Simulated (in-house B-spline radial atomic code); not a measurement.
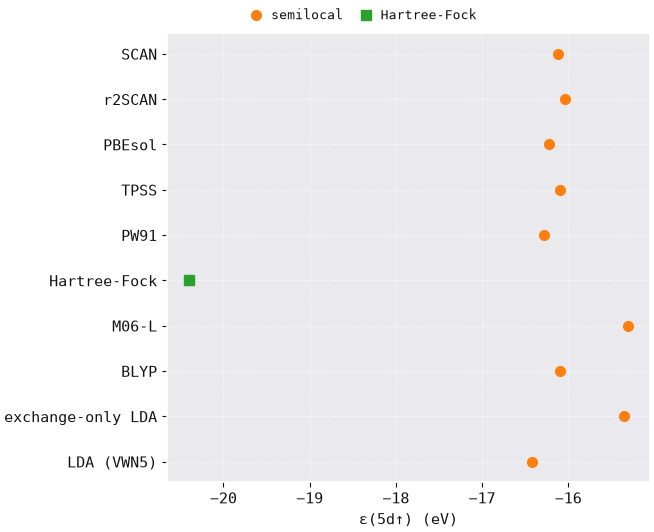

Gd²⁺ (Z = 64, 62 electrons) in the configuration [Xe] 4f7 5d1 (high spin). All runs are non-relativistic, spin-polarised and spherical, computed with an in-house B-spline radial code. Hartree-Fock is the average over the configuration. The plot shows the eigenvalue (eV) of the 5d up orbital by 10 methods.

Rank the methods.

The deepest is Hartree-Fock (−20.4) and the shallowest M06-L (−15.3), a spread of 5.09 eV. In order (eV): Hartree-Fock (−20.4), LDA (VWN5) (−16.4), PW91 (−16.3), PBEsol (−16.2), SCAN (−16.1), TPSS (−16.1), BLYP (−16.1), r2SCAN (−16.0), exchange-only LDA (−15.4), M06-L (−15.3). On the whole, exact exchange removes self-interaction and deepens occupied levels.

Timing: 10 timed runs behind this needed 0.33 to 0.75 s of wall time each (median 0.52 s), on one thread (processor not recorded).
